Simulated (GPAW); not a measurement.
Two runs for the S K edge of atom 1 in SiS2 (I-42d). Run A: GPAW, LDA, full core hole (charged cell), 6-atom cell with 5.4 Å between holes, 5×5×5 k points, dipole transitions, Gaussian full width 0.9 eV up to 4 eV, rising linearly to 3.5 eV at 25 eV. Run B differs in one choice.

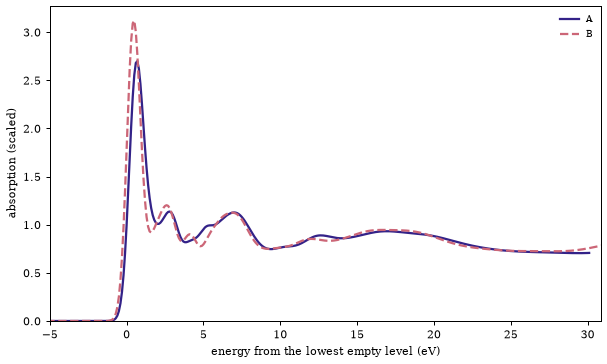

Energy from the lowest empty level; intensity scaled to a mean of 1 over the first 20 eV.

Q: What was changed?
a) the size of the supercell
b) the volume of the cell
c) the broadening
d) the plane-wave cutoff

(b): run B changes the volume scale from 1 to 1.09. The scaled spectrum changes by 17 % r.m.s. A shift of -0.2 eV leaves 7 %. The highest intensity below 16 eV goes from 0.7 eV (2.70) to 0.5 eV (3.12). Other settings could leave a like mark; this is the one that was changed.

Measured cost of the runs behind these results (GPAW, LDA, SiS2, 6 atoms, cutoff 430 eV), all on 2 MPI ranks of Arm Neoverse V1, shared host:

| run | k-mesh | spectrum's k-mesh | empty bands | core hole | wall time |
| --- | --- | --- | --- | --- | --- |
| SCF | 5×5×5 | – | – | – | 40 s |
| core-level spectrum | 4×4×4 | 5×5×5 | 79 | FCH | 3.5 min |
| core-level spectrum | 4×4×4 | 5×5×5 | 86 | FCH | 4.1 min |

[Hosts, paths, dates, database ids (printed as entryN), source tags and the programs' standing remarks are cut or masked in the printed files.]

[Lists of maxima count a maximum above −3 eV only where it reaches 4 % of the highest in the window and stands out from its surroundings by 2 % of it (1.5 % where it reaches 55 %); shoulders and weaker maxima are passed over, and of the rest the first, up to two pre-edge ones and the few strongest are named.]
